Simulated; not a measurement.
# SnN₂H₈Cl₆: crystal structure

SnN₂H₈Cl₆ in the cubic space group Fm3̄m, with a = 10.054 Å. Cell and atoms were relaxed with r²SCAN.

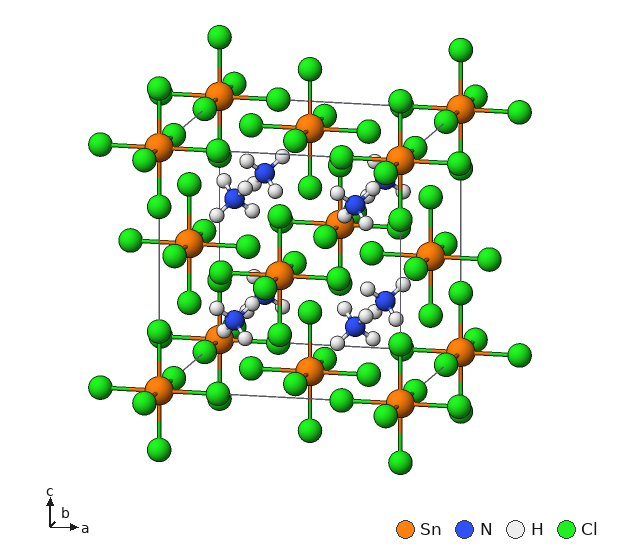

Atoms beyond the cell are drawn where they complete the neighbours of those inside.

Each Sn has six Cl neighbours, 2.45 Å away, at the corners of a regular octahedron. Each H has one N neighbour, 1.02 Å away. No two SnCl₆ octahedra have an atom in common. Each N is bound to four H. Each Cl is bound to one Sn. The bonds drawn end within small groups of atoms, which aren't bound to one another.

The conventional cell holds 4 formula units in 1016.2 Å³, which makes a density of 2.40 g/cm³.

The run (cell relaxation, r2SCAN, SnH8N2Cl6, 17 atoms, k-mesh 3×3×3, cutoff 500 eV) took 15 s on 8 threads of Arm Neoverse N1, shared host.
